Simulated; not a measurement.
## Run report: TlI, elastic-constant calculation

TlI (Pm-3m, 2 atoms in the cell), computed with DFT, PBEsol, PAW with the program's default frozen-core files, scalar-relativistic; elastic constants from stresses of strained cells, no spin polarisation.

The structure derives from an entry of the Crystallography Open Database. It belongs to a series of runs on one base structure; here: under 2 GPa. Figures and captions count atoms from 1; the log counts them from 0 in places.

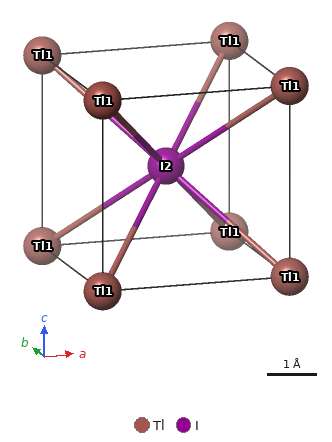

The input geometry (ball-and-stick view of the cell of the calculation, seen slightly off an axis; atoms are numbered from 1 in the order of the input).

### The input
```yaml
crystal:
  lattice:
    - [4.03927079377, 0.0, 0.0]
    - [0.0, 4.03927079377, 0.0]
    - [0.0, 0.0, 4.03927079377]
  atoms:
    - { symbol: Tl, position: [0.0, 0.0, 0.0] }
    - { symbol: I, position: [0.5, 0.5, 0.5] }
kpoints:
  mp_grid: { grid: [6, 6, 6] }
scf:
  occupations: { method: fixed }
hamiltonian:
  xc: pbesol
  pseudopotentials: { kind: paw }
elastic:
  mode: relaxed_ion
  stencil: two_point
  amplitude: 0.005
```

Run on 1 thread of Arm Neoverse V1, 24 GiB of memory available, shared host.

Launched with:
```bash
dft run input.yaml --threads 1 --pin off --max-ram 3072MiB --backend cpu --events-out ev --progress --plain --runs-dir out
```

### Log
```
Engine: dft, aarch64-unknown-linux-gnu
Pseudopotentials: kind: paw
Pseudopotential: Tl, paw, valence charge 13, recommended cutoff 420 eV (normal), Tl.paw
Pseudopotential: I, paw, valence charge 17, recommended cutoff 420 eV (normal), I.paw
Functional definition: PBEsol
  exchange = pbesol_x
  correlation = pbesol_c
Crystal: 2 atoms, lattice volume = 65.904 Å³
Basis set: ecut = 420 eV, 1309 PW (Γ), exchange–correlation on 60×60×60 points (8 copies of the dense FFT grid, shifted against one another)
Bands: 19, of which v1, the nominal top of the filled ones, is band 15 counted from 1 (14 counted from 0)
Symmetry: 48 space group operations
Space group: Pm-3m (ITA 221), of the structure as read, at distance tolerance 4.0e-5 Å
k-points: 20 of 216
Non-local potential: Tl, projectors of the file, l = 0: 2, l = 1: 2, l = 2: 2, l = 3: 1
Non-local potential: I, projectors of the file, l = 0: 2, l = 1: 2, l = 2: 2, l = 3: 2
PAW form: soft (Blöchl's): semilocal exchange-correlation on the pseudo side does not see the compensation charge
PAW frozen core: Tl, regenerated for the run's functional, and the local potential with it (the file was generated under x = pbe(κ = 0.804, μ = 0.2195149727645171), c = pbe(β = 0.06672455060314922))
PAW frozen core: I, regenerated for the run's functional, and the local potential with it (the file was generated under x = pbe(κ = 0.804, μ = 0.2195149727645171), c = pbe(β = 0.06672455060314922))
PAW one-centre angular grid: Tl, 590 points (default); XC on 64 Gauss nodes
PAW one-centre angular grid: I, 590 points (default); XC on 64 Gauss nodes
Initial density: superposition of atomic densities (neutral atoms: chi_scale 0, normalization atom), corrected by the library's trained network
Initial wavefunctions: pseudopotential atomic-orbital guess
Functional: x = pbesol(κ = 0.804, μ = 0.12345679012345678), c = pbesol(β = 0.046)
SCF iter   1: F=—  HF=-18729.076663 eV  |F-HF|=—  |Δ(HF+E_count)|=         —  Δρ=2.65e-3  dr2=7.17e-3  ethr=1.77e-3  ⟨swp⟩=4.8  Hψ=1625  notcnv=0  defer=34
preconditioner: auto → Resta (q_TF=auto, 2.393 Å⁻¹)  ε∞=3.7  [insulator: Δε(μ)=0.971 eV  Ē_g=12.403 eV  n_scr=18 (ndim 8)  ℏωp=20.5 eV  f_vac=0.000  ε∞_Penn≈3.7]
SCF iter   2: F=—  HF=-18729.073157 eV  |F-HF|=—  |Δ(HF+E_count)|=   3.51e-3  Δρ=1.38e-3  dr2=1.89e-3  ethr=2.39e-5  ⟨swp⟩=2.1  Hψ=747  notcnv=0  defer=36
SCF iter   3: F=—  HF=-18729.072802 eV  |F-HF|=—  |Δ(HF+E_count)|=   3.55e-4  Δρ=2.85e-4  dr2=5.06e-5  ethr=6.30e-6  ⟨swp⟩=2.6  Hψ=645  notcnv=0  defer=38
SCF iter   4: F=—  HF=-18729.072791 eV  |F-HF|=—  |Δ(HF+E_count)|=   1.05e-5  Δρ=1.13e-4  dr2=1.13e-5  ethr=1.69e-7  ⟨swp⟩=2.0  Hψ=682  notcnv=0  defer=37
SCF iter   5: F=—  HF=-18729.072786 eV  |F-HF|=—  |Δ(HF+E_count)|=   4.72e-6  Δρ=6.12e-5  dr2=3.27e-6  ethr=3.77e-8  ⟨swp⟩=2.3  Hψ=658  notcnv=0  defer=34
SCF iter   6: F=—  HF=-18729.072782 eV  |F-HF|=—  |Δ(HF+E_count)|=   4.49e-6  Δρ=1.65e-5  dr2=2.45e-7  ethr=1.09e-8  ⟨swp⟩=2.0  Hψ=580  notcnv=0  defer=32
SCF iter   7: F=—  HF=-18729.072782 eV  |F-HF|=—  |Δ(HF+E_count)|=   8.81e-8  Δρ=1.48e-6  dr2=1.56e-9  ethr=8.17e-10  ⟨swp⟩=2.0  Hψ=680  notcnv=0  defer=32
SCF iter   8: F=—  HF=-18729.072782 eV  |F-HF|=—  |Δ(HF+E_count)|=  8.37e-11  Δρ=2.84e-7  dr2=7.17e-11  ethr=5.22e-12  ⟨swp⟩=2.5  Hψ=687  notcnv=0  defer=32
SCF iter   9: F=—  HF=-18729.072782 eV  |F-HF|=—  |Δ(HF+E_count)|=  3.27e-11  Δρ=2.83e-8  dr2=4.61e-13  ethr=2.39e-13 (applied; sched 1.00e-12)  ⟨swp⟩=2.0  Hψ=680  notcnv=0  defer=32
SCF iter  10: F=-18729.072782 eV  HF=-18729.072782 eV  |F-HF|=1.09e-11  |Δ(HF+E_count)|=    0.00e0  Δρ=2.75e-9  dr2=4.22e-15  ethr=1.00e-12  ⟨swp⟩=8.3  Hψ=2068  notcnv=0
SCF 1 converged in 10 iterations: F = -18729.072782 eV  dr2 = 4.22e-15
  greatest PAW one-centre occupation: 0.999 electrons in one spin orbital (limit 2), on the I atom at site 1 (counted from 0), in its partial waves of l = 2
Crystal: 2 atoms, lattice volume = 65.574 Å³
Symmetry: 16 space group operations
k-points: 40 of 216
Initial density: handed on by an earlier stage of this run
Initial wavefunctions: those handed on with the density
iter 1 solved again at ethr=3.38e-7 eV; its pass at ethr=3.10e-3 eV (dr2=1.01e-4 eV) is discarded
SCF iter   1: F=—  HF=-18729.068415 eV  |F-HF|=—  |Δ(HF+E_count)|=         —  Δρ=1.89e-4  dr2=7.00e-5  ethr=3.38e-7  ⟨swp⟩=3.0  Hψ=4130  notcnv=0  defer=77
preconditioner: auto → Resta (q_TF=auto, 2.395 Å⁻¹)  ε∞=3.7  [insulator: Δε(μ)=0.956 eV  Ē_g=12.438 eV  n_scr=18 (ndim 8)  ℏωp=20.5 eV  f_vac=0.000  ε∞_Penn≈3.7]
SCF iter   2: F=—  HF=-18729.068398 eV  |F-HF|=—  |Δ(HF+E_count)|=   1.70e-5  Δρ=8.95e-5  dr2=1.39e-5  ethr=2.33e-7  ⟨swp⟩=2.0  Hψ=892  notcnv=0  defer=60
SCF iter   3: F=—  HF=-18729.068394 eV  |F-HF|=—  |Δ(HF+E_count)|=   4.18e-6  Δρ=2.31e-5  dr2=5.06e-7  ethr=4.64e-8  ⟨swp⟩=2.0  Hψ=893  notcnv=0  defer=59
SCF iter   4: F=—  HF=-18729.068396 eV  |F-HF|=—  |Δ(HF+E_count)|=   2.30e-6  Δρ=7.19e-6  dr2=4.50e-8  ethr=1.69e-9  ⟨swp⟩=2.5  Hψ=1080  notcnv=0  defer=56
SCF iter   5: F=—  HF=-18729.068396 eV  |F-HF|=—  |Δ(HF+E_count)|=   1.50e-9  Δρ=9.49e-7  dr2=5.54e-10  ethr=1.50e-10  ⟨swp⟩=2.0  Hψ=1167  notcnv=0  defer=56
SCF iter   6: F=—  HF=-18729.068396 eV  |F-HF|=—  |Δ(HF+E_count)|=  5.60e-10  Δρ=2.35e-7  dr2=3.17e-11  ethr=1.85e-12  ⟨swp⟩=2.0  Hψ=1358  notcnv=0  defer=56
SCF iter   7: F=—  HF=-18729.068396 eV  |F-HF|=—  |Δ(HF+E_count)|=  1.09e-11  Δρ=6.55e-8  dr2=3.29e-12  ethr=1.06e-13 (applied; sched 1.00e-12)  ⟨swp⟩=2.0  Hψ=1360  notcnv=0  defer=56
SCF iter   8: F=—  HF=-18729.068396 eV  |F-HF|=—  |Δ(HF+E_count)|=    0.00e0  Δρ=1.39e-8  dr2=1.87e-13  ethr=1.10e-14 (applied; sched 1.00e-12)  ⟨swp⟩=2.0  Hψ=1114  notcnv=0  defer=56
SCF iter   9: F=-18729.068396 eV  HF=-18729.068396 eV  |F-HF|=0.00e0  |Δ(HF+E_count)|=  3.64e-12  Δρ=2.65e-9  dr2=5.08e-15  ethr=1.00e-12  ⟨swp⟩=4.0  Hψ=2492  notcnv=0
SCF 2 converged in 9 iterations: F = -18729.068396 eV  dr2 = 5.08e-15
Crystal: 2 atoms, lattice volume = 66.233 Å³
iter 1 solved again at ethr=3.09e-9 eV; its pass at ethr=3.10e-3 eV (dr2=9.26e-7 eV) is discarded
SCF iter   1: F=—  HF=-18729.076409 eV  |F-HF|=—  |Δ(HF+E_count)|=         —  Δρ=2.58e-4  dr2=9.26e-7  ethr=3.09e-9  ⟨swp⟩=2.0  Hψ=3619  notcnv=0  defer=50
preconditioner: auto → Resta (q_TF=auto, 2.391 Å⁻¹)  ε∞=3.7  [insulator: Δε(μ)=1.017 eV  Ē_g=12.409 eV  n_scr=18 (ndim 8)  ℏωp=20.4 eV  f_vac=0.000  ε∞_Penn≈3.7]
SCF iter   2: F=—  HF=-18729.076583 eV  |F-HF|=—  |Δ(HF+E_count)|=   1.75e-4  Δρ=1.30e-4  dr2=2.36e-7  ethr=3.09e-9  ⟨swp⟩=1.8  Hψ=800  notcnv=0  defer=50
SCF iter   3: F=—  HF=-18729.076634 eV  |F-HF|=—  |Δ(HF+E_count)|=   5.08e-5  Δρ=1.19e-6  dr2=6.56e-10  ethr=7.88e-10  ⟨swp⟩=2.0  Hψ=887  notcnv=0  defer=50
SCF iter   4: F=—  HF=-18729.076634 eV  |F-HF|=—  |Δ(HF+E_count)|=   2.42e-9  Δρ=3.35e-7  dr2=1.30e-10  ethr=2.19e-12  ⟨swp⟩=2.0  Hψ=1359  notcnv=0  defer=50
SCF iter   5: F=—  HF=-18729.076634 eV  |F-HF|=—  |Δ(HF+E_count)|=  6.18e-11  Δρ=1.04e-7  dr2=1.35e-11  ethr=4.33e-13 (applied; sched 1.00e-12)  ⟨swp⟩=2.3  Hψ=963  notcnv=0  defer=50
SCF iter   6: F=—  HF=-18729.076634 eV  |F-HF|=—  |Δ(HF+E_count)|=    0.00e0  Δρ=2.26e-8  dr2=6.31e-13  ethr=4.49e-14 (applied; sched 1.00e-12)  ⟨swp⟩=2.5  Hψ=1252  notcnv=0  defer=50
SCF iter   7: F=-18729.076634 eV  HF=-18729.076634 eV  |F-HF|=0.00e0  |Δ(HF+E_count)|=    0.00e0  Δρ=6.99e-9  dr2=4.59e-14  ethr=1.00e-12  ⟨swp⟩=4.9  Hψ=2602  notcnv=0
SCF 3 converged in 7 iterations: F = -18729.076634 eV  dr2 = 4.59e-14
Crystal: 2 atoms, lattice volume = 65.903 Å³
Symmetry: 8 space group operations
k-points: 52 of 216
iter 1 solved again at ethr=7.53e-8 eV; its pass at ethr=3.10e-3 eV (dr2=2.26e-5 eV) is discarded
SCF iter   1: F=—  HF=-18729.072698 eV  |F-HF|=—  |Δ(HF+E_count)|=         —  Δρ=1.03e-4  dr2=6.78e-6  ethr=7.53e-8  ⟨swp⟩=3.0  Hψ=5425  notcnv=0  defer=102
preconditioner: auto → Resta (q_TF=auto, 2.393 Å⁻¹)  ε∞=3.7  [insulator: Δε(μ)=1.002 eV  Ē_g=12.422 eV  n_scr=18 (ndim 8)  ℏωp=20.5 eV  f_vac=0.000  ε∞_Penn≈3.7]
SCF iter   2: F=—  HF=-18729.072701 eV  |F-HF|=—  |Δ(HF+E_count)|=   3.37e-6  Δρ=6.01e-5  dr2=2.55e-6  ethr=2.26e-8  ⟨swp⟩=1.0  Hψ=988  notcnv=0  defer=95
SCF iter   3: F=—  HF=-18729.072702 eV  |F-HF|=—  |Δ(HF+E_count)|=   5.71e-7  Δρ=5.84e-6  dr2=1.83e-8  ethr=8.50e-9  ⟨swp⟩=2.2  Hψ=1265  notcnv=0  defer=90
SCF iter   4: F=—  HF=-18729.072702 eV  |F-HF|=—  |Δ(HF+E_count)|=   7.67e-9  Δρ=8.86e-7  dr2=3.62e-10  ethr=6.11e-11  ⟨swp⟩=2.0  Hψ=1591  notcnv=0  defer=90
SCF iter   5: F=—  HF=-18729.072702 eV  |F-HF|=—  |Δ(HF+E_count)|=  8.73e-11  Δρ=2.60e-7  dr2=4.12e-11  ethr=1.21e-12  ⟨swp⟩=2.0  Hψ=1768  notcnv=0  defer=90
SCF iter   6: F=—  HF=-18729.072702 eV  |F-HF|=—  |Δ(HF+E_count)|=  7.28e-12  Δρ=7.20e-8  dr2=2.42e-12  ethr=1.37e-13 (applied; sched 1.00e-12)  ⟨swp⟩=2.0  Hψ=1768  notcnv=0  defer=90
SCF iter   7: F=—  HF=-18729.072702 eV  |F-HF|=—  |Δ(HF+E_count)|=  3.64e-12  Δρ=1.54e-8  dr2=1.23e-13  ethr=8.06e-15 (applied; sched 1.00e-12)  ⟨swp⟩=2.1  Hψ=1287  notcnv=0  defer=90
SCF iter   8: F=-18729.072702 eV  HF=-18729.072702 eV  |F-HF|=3.64e-12  |Δ(HF+E_count)|=  3.64e-12  Δρ=2.47e-9  dr2=3.20e-15  ethr=1.00e-12  ⟨swp⟩=4.0  Hψ=3088  notcnv=0
SCF 4 converged in 8 iterations: F = -18729.072702 eV  dr2 = 3.20e-15
iter 1 solved again at ethr=1.31e-9 eV; its pass at ethr=3.10e-3 eV (dr2=3.94e-7 eV) is discarded
SCF iter   1: F=—  HF=-18729.072606 eV  |F-HF|=—  |Δ(HF+E_count)|=         —  Δρ=1.70e-4  dr2=3.93e-7  ethr=1.31e-9  ⟨swp⟩=2.1  Hψ=4582  notcnv=0  defer=74
preconditioner: auto → Resta (q_TF=auto, 2.393 Å⁻¹)  ε∞=3.7  [insulator: Δε(μ)=1.001 eV  Ē_g=12.422 eV  n_scr=18 (ndim 8)  ℏωp=20.5 eV  f_vac=0.000  ε∞_Penn≈3.7]
SCF iter   2: F=—  HF=-18729.072679 eV  |F-HF|=—  |Δ(HF+E_count)|=   7.30e-5  Δρ=8.57e-5  dr2=1.00e-7  ethr=1.31e-9  ⟨swp⟩=1.5  Hψ=1013  notcnv=0  defer=75
SCF iter   3: F=—  HF=-18729.072702 eV  |F-HF|=—  |Δ(HF+E_count)|=   2.29e-5  Δρ=3.43e-7  dr2=5.19e-11  ethr=3.35e-10  ⟨swp⟩=2.0  Hψ=1182  notcnv=0  defer=76
SCF iter   4: F=—  HF=-18729.072702 eV  |F-HF|=—  |Δ(HF+E_count)|=  9.82e-11  Δρ=1.12e-7  dr2=5.18e-12  ethr=1.73e-13 (applied; sched 1.00e-12)  ⟨swp⟩=2.0  Hψ=1770  notcnv=0  defer=76
SCF iter   5: F=—  HF=-18729.072702 eV  |F-HF|=—  |Δ(HF+E_count)|=  3.64e-12  Δρ=2.57e-8  dr2=5.49e-13  ethr=1.73e-14 (applied; sched 1.00e-12)  ⟨swp⟩=2.0  Hψ=1364  notcnv=0  defer=76
SCF iter   6: F=-18729.072702 eV  HF=-18729.072702 eV  |F-HF|=1.46e-11  |Δ(HF+E_count)|=  1.09e-11  Δρ=6.23e-9  dr2=4.27e-14  ethr=1.00e-12  ⟨swp⟩=4.3  Hψ=3298  notcnv=0
SCF 5 converged in 6 iterations: F = -18729.072702 eV  dr2 = 4.27e-14
SCF converged after 10 iterations
Free energy (F): -18729.072782 eV
Harris-Foulkes:  -18729.072782 eV  (|F-HF|=1.09e-11)
Internal energy: -18729.072782 eV  (E = F + TS)
E sigma→0 (E₀):  -18729.072782 eV
Fermi energy:    7.806163 eV
--- Per-component energies (eV) ---
  E_band       = -355.063129
  E_kinetic    = 522.055438
  E_local      = -2701.869890  (includes V_loc(G=0)·N_el)
  E_nonlocal   = 230.822840
  E_hartree    = 1276.229036
  E_xc         = -357.016609
  E_vxc        = -271.714914  (∫ρ·V_xc dr)
  E_paw        = -14751.672334  (= ΣΔE_a)
  E_vpaw       = -686.814734  (= ΣTr[D̂ρ^β])
  E_aug_tail   = 0.000057  (compensation charges beyond the density's cutoff)
  E_ewald      = -2948.071726
  E_core_change = 0.450407  (= ΣΔE_core)
  E_smearing   = -0.000000  (= −TS)
  E_closure    = -0.000000  (closes the sum)
  Σ components = -18729.072782   (vs F -18729.072782, Δ=0.00e0)
--- Forces (eV/Å), atoms counted from 1 ---
  atom   1  Tl    -0.00000000     0.00000000    -0.00000000
  atom   2  I      0.00000000     0.00000000     0.00000000
  max |Σ_I F_I| component: 3.02e-29 eV/Å
--- Stress (GPa, compression-positive) ---
        1.999630       0.000000       0.000000
        0.000000       1.999630       0.000000
        0.000000       0.000000       1.999630
  P = ⅓ Tr σ = 1.9996 GPa (19.996 kbar)
--- Band table (eV; the first three rows and the last of 20) ---
  k-point 0: bands = ["-36.3031", "-36.3031", "-36.3031", "-36.3031", "-36.3031", "-4.7324", "-2.6713", "-2.6713", "-2.5165", "-2.5165", "-2.5165", "3.1501", "6.3635", "6.3635", "6.3635", "13.1225", "13.1225", "14.6428", "14.6428"]
  k-point 1: bands = ["-36.3032", "-36.3032", "-36.3031", "-36.3031", "-36.3028", "-4.6195", "-2.6687", "-2.6407", "-2.5326", "-2.5326", "-2.5153", "2.6970", "6.5342", "6.5342", "6.5348", "12.6208", "13.2792", "14.0281", "14.0281"]
  k-point 2: bands = ["-36.3033", "-36.3033", "-36.3031", "-36.3031", "-36.3022", "-4.3664", "-2.6634", "-2.5821", "-2.5644", "-2.5644", "-2.5129", "1.8568", "6.9273", "6.9273", "7.1372", "10.6136", "12.8959", "12.8959", "13.6945"]
  k-point 19: bands = ["-36.3036", "-36.3036", "-36.3036", "-36.3012", "-36.3012", "-3.5994", "-2.6608", "-2.6608", "-2.6608", "-2.4512", "-2.4512", "4.3168", "5.4753", "5.4753", "5.4753", "8.8193", "8.8193", "8.8193", "21.1752"]
--- Elastic constants: 2 strain directions × 2 members + reference (group order 48) ---
  dense FFT box of the reference and of every strained cell: 30×30×30
  strains applied: 11, 23; error gains: componentwise 1.00 (the most a stress slope's error grows in a printed constant), spectral 1.73 (1 for all six strains in a standard setting)
  C = ∂σ_k/∂η_j (tension-positive GPa; Voigt order 11 22 33 23 13 12):
        51.309     23.820     23.820     -0.000     -0.000     -0.000
        23.820     51.309     23.820     -0.000     -0.000     -0.000
        23.820     23.820     51.309     -0.000     -0.000     -0.000
         0.000     -0.000      0.000     13.840     -0.000      0.000
         0.000      0.000     -0.000      0.000     13.840     -0.000
        -0.000      0.000     -0.000      0.000      0.000     13.840
  reference stress σ⁰ (GPa):     -2.000     -2.000     -2.000     -0.000     -0.000     -0.000
  C* (energy form; C + prestress term) asymmetry max|C*_kj − C*_jk| = 7.105e-15 GPa — a small one proves nothing (zero by symmetry where the batch's group is 432, −43m or m−3m); a large one is finite-difference/SCF noise where every solve meets its electron count
  moduli (Voigt/Reuss/Hill, GPa): K = 32.98/32.98/32.98   G = 13.80/13.80/13.80   E = 36.34   ν = 0.316
  mechanically stable: yes (min eigenvalue of sym C = 13.84 GPa)
  strain η (Voigt 11):  stress-route row diagonal C_11 = 51.31 GPa, energy-path curvature d²(F+E_count+ΔE)/dδ²/Ω₀ = 51.27 GPa
         δ    σ_11 (GPa)             F (eV)   n_scf  n_hpsi   n_pw
    -5.000e-3      -2.2599      -18729.0683961       9   15162   1328   relax 0 steps, max|allowed force component| 9.47e-30 eV/Å
     5.000e-3      -1.7468      -18729.0766343       7   12164   1328   relax 0 steps, max|allowed force component| 9.47e-30 eV/Å
  strain η (Voigt 23):  stress-route row diagonal C_44 = 13.84 GPa, energy-path curvature d²(F+E_count+ΔE)/dδ²/Ω₀ = 14.76 GPa
         δ    σ_23 (GPa)             F (eV)   n_scf  n_hpsi   n_pw
    -5.000e-3      -0.0692      -18729.0727016       8   18052   1328   relax 0 steps, max|allowed force component| 1.63e-28 eV/Å
     5.000e-3       0.0692      -18729.0727016       6   14089   1328   relax 0 steps, max|allowed force component| 6.96e-29 eV/Å
```

### File elastic.tsv
```
# convention: tension-positive GPa; Voigt order 11 22 33 23 13 12; engineering shear strains; stresses and constants hold the Pulay correction, whose part of sigma0, of c and of each member's stress the lines and columns named pulay_correction_..._gpa give (of
# sigma0_gpa = -1.9996303762e0 -1.9996303762e0 -1.9996303762e0 -4.6322223661e-17 -0.0000000000e0 -6.9483335492e-17
# pulay_correction_sigma0_gpa = -3.0408702932e-2 -3.0408702932e-2 -3.0408702932e-2 -0.0000000000e0 -1.4136420795e-21 -2.8272841590e-21
# c_energy_asymmetry_gpa = 7.1054273576e-15
# group_order = 48
# error_gain_componentwise = 1.0000000000e0	error_gain_spectral = 1.7320508076e0
# k_voigt_gpa = 3.2983109488e1	k_reuss_gpa = 3.2983109488e1	k_hill_gpa = 3.2983109488e1
# g_voigt_gpa = 1.3801687491e1	g_reuss_gpa = 1.3801529975e1	g_hill_gpa = 1.3801608733e1
# youngs_gpa = 3.6336547167e1	poisson = 3.1638810626e-1
# min_eigenvalue_gpa = 1.3839731323e1	stable = true
# k	c_k1_gpa	c_k2_gpa	c_k3_gpa	c_k4_gpa	c_k5_gpa	c_k6_gpa	c_energy_k1_gpa	c_energy_k2_gpa	c_energy_k3_gpa	c_energy_k4_gpa	c_energy_k5_gpa	c_energy_k6_gpa	pulay_correction_c_k1_gpa	pulay_correction_c_k2_gpa	pulay_correction_c_k3_gpa	pulay_correction_c_k4_gpa	pu
```

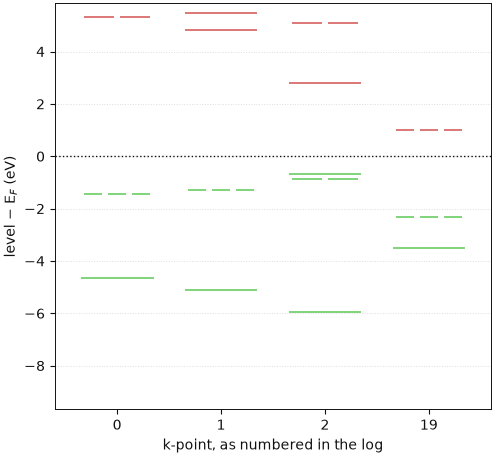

Kohn–Sham levels near the Fermi level (dotted) at the few k-points that the log prints; levels within 0.02 eV of each other stand side by side. Among these points the highest filled and lowest empty levels are 1.68 eV apart; the gap on the full mesh, 1.01 eV, has an edge at a point that isn't printed.

### Results in brief

```json
{"quantity": "outcome", "value": "converged"}
{"quantity": "space group (tolerance 0.01 Å)", "value": "Pm-3m (221)"}
{"quantity": "electrons treated", "value": "30"}
{"quantity": "free energy", "value": "−18729.0728 eV"}
{"quantity": "Fermi energy", "value": "7.806 eV"}
{"quantity": "gap on the k-point mesh", "value": "1.01 eV"}
{"quantity": "pressure", "value": "2.00 GPa"}
{"quantity": "largest force (length of the vector)", "value": "under 0.001 eV/Å"}
{"quantity": "wall time", "value": "15 s"}
{"quantity": "peak memory", "value": "0.36 GiB"}
```

### Remarks

Spin–orbit coupling is left out, which matters for Tl.
